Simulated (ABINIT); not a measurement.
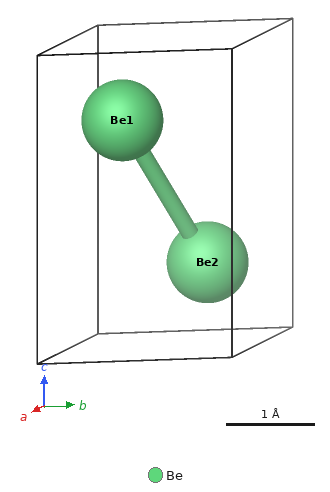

The structure as given in the input (ball-and-stick view of the cell of the calculation, seen slightly off an axis; atoms are numbered from 1 in the order of the input).

**Run report: Be, optical-spectrum calculation (part 1 of 2)**

- system: Be (P6₃/mmc, 2 atoms in the cell)
- method: Kohn-Sham DFT of a periodic cell, LDA, PseudoDojo NC SR LDA v0.4.1 standard, no spin polarisation (ABINIT 10.8.3)

The structure derives from an entry of the Crystallography Open Database.

Input:
```
# Datasets
ndtset 3

# Pseudopotentials
pp_dirpath "./"
pseudos "Be.upf"

# Structure
acell 3*1.0 Angstrom
rprim
     2.2853000000     0.0000000000     0.0000000000
    -1.1426500000     1.9791278553     0.0000000000
     0.0000000000     0.0000000000     3.5842000000
ntypat 1
znucl 4
natom 2
typat 1 1
xred
            2/3            1/3            3/4
            1/3            2/3            1/4

# Plane-wave basis
ecut 35.0

# k points
ngkpt 20 20 12
nshiftk 1
shiftk 0.0 0.0 0.5
istwfk *1

# Exchange and correlation
ixc 7

# Bands and occupations
occopt 4
tsmear 0.136 eV

# SCF cycle
nstep 80

# Output
iomode 3
prteig 0
prtebands 0

# Dataset 1: ground state
nband1 8
tolvrs1 1.0e-12
prtden1 1
prtwf1 0
kptopt1 1

# Dataset 2: empty bands at fixed density
iscf2 -3
getden2 1
nband2 14
nbdbuf2 4
tolwfr2 1.0e-12
nstep2 120
prtden2 0
kptopt2 1

# Dataset 3: wave functions and velocity matrix elements in the full zone
optdriver3 8
wfk_task3 "wfk_optics_fullbz"
getwfk3 2
nband3 10
kptopt3 1
prtevk3 1
inclvkb3 2
```

File optic.abi:
```
&FILES
 ddkfile_1 = 'runo_DS3_1_EVK.nc',
 ddkfile_2 = 'runo_DS3_2_EVK.nc',
 ddkfile_3 = 'runo_DS3_3_EVK.nc',
 wfkfile = 'runo_DS3_WFK.nc'
/
&PARAMETERS
 broadening = 0.007350,
 domega = 0.002,
 maxomega = 0.8,
 scissor = 0.000000,
 tolerance = 0.002
/
&COMPUTATIONS
 num_lin_comp = 2,
 lin_comp = 11,33,
 num_nonlin_comp = 0
/
```

Launch command:
```bash
abinit run.abi > log 2>&1
optic optic.abi > optic.log 2>&1
```

Output:
```
.Version 10.8.3 of ABINIT
 DATASET    1 : space group P6_3/m m c (#194); Bravais hP (primitive hexag.)
================================================================================
 Values of the parameters that define the memory need for DATASET  1.
     intxc =       0    ionmov =       0      iscf =       7    lmnmax =       4
     lnmax =       4     mgfft =      40  mpssoang =       2    mqgrid =    3001
     natom =       2  nloc_mem =       1    nspden =       1   nspinor =       1
    nsppol =       1      nsym =      24    n1xccc =       0    ntypat =       1
    occopt =       4   xclevel =       1
       mpw =        1096          nfft =       23040          nkpt =         264
================================================================================
================================================================================

 DATASET    2 : space group P6_3/m m c (#194); Bravais hP (primitive hexag.)
================================================================================
 Values of the parameters that define the memory need for DATASET  2.
     intxc =       0    ionmov =       0      iscf =      -3    lmnmax =       4
     lnmax =       4     mgfft =      40  mpssoang =       2    mqgrid =    3001
     natom =       2  nloc_mem =       1    nspden =       1   nspinor =       1
    nsppol =       1      nsym =      24    n1xccc =       0    ntypat =       1
    occopt =       4   xclevel =       1
       mpw =        1096          nfft =       23040          nkpt =         264
================================================================================
================================================================================

 DATASET    3 : space group P6_3/m m c (#194); Bravais hP (primitive hexag.)
================================================================================
 Values of the parameters that define the memory need for DATASET  3.
     intxc =       0    ionmov =       0      iscf =       7    lmnmax =       4
     lnmax =       4     mgfft =      40  mpssoang =       2    mqgrid =    3001
     natom =       2  nloc_mem =       1    nspden =       1   nspinor =       1
    nsppol =       1      nsym =      24    n1xccc =       0    ntypat =       1
    occopt =       4   xclevel =       1
       mpw =        1096          nfft =       23040          nkpt =         264
================================================================================
================================================================================

--------------------------------------------------------------------------------
------------- Echo of variables that govern the present computation ------------
--------------------------------------------------------------------------------
 -outvars: echo values of preprocessed input variables --------
            acell      1.8897261259E+00  1.8897261259E+00  1.8897261259E+00 Bohr
              amu      9.01218200E+00
             ecut      3.50000000E+01 Hartree
           getden1          0
           getden2          1
           getden3          0
           getwfk1          0
           getwfk2          0
           getwfk3          2
             iscf1          7
             iscf2         -3
             iscf3          7
              ixc           7
           jdtset        1    2    3
                       outvar_i_n : Printing only first  50 k-points.
         kptrlatt       20    0    0      0   20    0      0    0   12
          kptrlen      8.12778766E+01
            natom           2
            nband1          8
            nband2         14
            nband3         10
           nbdbuf1          0
           nbdbuf2          4
           nbdbuf3          0
           ndtset           3
            ngfft          24      24      40
             nkpt         264
            nstep1         80
            nstep2        120
            nstep3         80
             nsym          24
           ntypat           1
                       prtocc : prtvol=0, do not print more k-points.
                       prtocc : prtvol=0, do not print more k-points.
                       prtocc : prtvol=0, do not print more k-points.
           occopt           4
        optdriver1          0
        optdriver2          0
        optdriver3          8
           prtden1          1
           prtden2          0
           prtden3          1
        prtebands           0
           prteig           0
           prtevk1          0
           prtevk2          0
           prtevk3          1
            prtwf1          0
            prtwf2          1
            prtwf3          1
            rprim      2.2853000000E+00  0.0000000000E+00  0.0000000000E+00
                      -1.1426500000E+00  1.9791278553E+00  0.0000000000E+00
                       0.0000000000E+00  0.0000000000E+00  3.5842000000E+00
           shiftk      0.00000000E+00  0.00000000E+00  5.00000000E-01
          spgroup         194
           tolvrs1     1.00000000E-12
           tolvrs2     0.00000000E+00
           tolvrs3     0.00000000E+00
           tolwfr1     0.00000000E+00
           tolwfr2     1.00000000E-12
           tolwfr3     0.00000000E+00
           tsmear      4.99790782E-03 Hartree
            typat      1  1
         wfk_task1          0
         wfk_task2          0
         wfk_task3          7
                       outvars : Printing only first  50 k-points.
           xangst      1.1426500000E+00  6.5970928510E-01  2.6881500000E+00
                      -3.1195630861E-18  1.3194185702E+00  8.9605000000E-01
            xcart      2.1592955578E+00  1.2466698716E+00  5.0798672854E+00
                      -5.8951198652E-18  2.4933397431E+00  1.6932890951E+00
             xred      6.6666666667E-01  3.3333333333E-01  7.5000000000E-01
                       3.3333333333E-01  6.6666666667E-01  2.5000000000E-01
            znucl        4.00000

================================================================================

 chkinp: Checking input parameters for consistency, jdtset=   1.

 chkinp: Checking input parameters for consistency, jdtset=   2.

 chkinp: Checking input parameters for consistency, jdtset=   3.

================================================================================
== DATASET  1 ==================================================================

--- !DatasetInfo
iteration_state: {dtset: 1, }
dimensions: {natom: 2, nkpt: 264, mband: 8, nsppol: 1, nspinor: 1, nspden: 1, mpw: 1096, }
cutoff_energies: {ecut:  35.0, pawecutdg:  -1.0, }
electrons: {nelect:   8.00000000E+00, charge:   0.00000000E+00, occopt:   4.00000000E+00, tsmear:   4.99790782E-03, }
meta: {optdriver: 0, ionmov: 0, optcell: 0, iscf: 7, paral_kgb: 0, }
...

 Exchange-correlation functional for the present dataset will be:
  LDA: Perdew-Wang 92 LSD fit to Ceperley-Alder data - ixc=7
  J.P.Perdew and Y.Wang, PRB 45, 13244 (1992)

 Real(R)+Recip(G) space primitive vectors, cartesian coordinates (Bohr,Bohr^-1):
 R(1)=  4.3185911  0.0000000  0.0000000  G(1)=  0.2315570  0.1336895  0.0000000
 R(2)= -2.1592956  3.7400096  0.0000000  G(2)=  0.0000000  0.2673790  0.0000000
 R(3)=  0.0000000  0.0000000  6.7731564  G(3)=  0.0000000  0.0000000  0.1476417
 Unit cell volume ucvol=  1.0939712E+02 bohr^3
 Angles (23,13,12)=  9.00000000E+01  9.00000000E+01  1.20000000E+02 degrees

 getcut: wavevector=  0.0000  0.0000  0.0000  ngfft=  24  24  40
         ecut(hartree)=     35.000   => boxcut(ratio)=   2.08675

--- Pseudopotential description ------------------------------------------------
- pspini: atom type   1  psp file is ./Be.upf
   4.00000   4.00000  180309                  znucl, zion, pspdat
12 -1012 1 -1 1358                            pspcod,pspxc,lmax,lloc,mmax
     nproj     2     2

   4.38704898E+01                                ecore*ucvol(ha*bohr**3)
--------------------------------------------------------------------------------

================================================================================

--- !BeginCycle
iteration_state: {dtset: 1, }
solver: {iscf: 7, nstep: 80, nline: 4, wfoptalg: 0, }
tolerances: {tolvrs: 1.00E-12, }
...

     iter   Etot(hartree)      deltaE(h)  residm     vres2
 ETOT  1  -27.624118854668    -2.762E+01 1.956E-01 2.542E-01
 ETOT  2  -27.656958127605    -3.284E-02 1.805E-02 3.592E-02
 ETOT  3  -27.656962048121    -3.921E-06 6.909E-03 1.035E-04
 ETOT  4  -27.656962063228    -1.511E-08 1.240E-03 1.072E-05
 ETOT  5  -27.656962064350    -1.122E-09 9.604E-04 1.493E-08
 ETOT  6  -27.656962064351    -1.581E-12 9.107E-04 1.327E-10
 ETOT  7  -27.656962064351     9.948E-14 2.597E-04 2.339E-13

 At SCF step    7       vres2   =  2.34E-13 < tolvrs=  1.00E-12 =>converged.

 Cartesian components of stress tensor (hartree/bohr^3)
  sigma(1 1)=  4.57010522E-04  sigma(3 2)=  0.00000000E+00
  sigma(2 2)=  4.57010522E-04  sigma(3 1)=  0.00000000E+00
  sigma(3 3)=  4.52315835E-04  sigma(2 1)=  0.00000000E+00
```
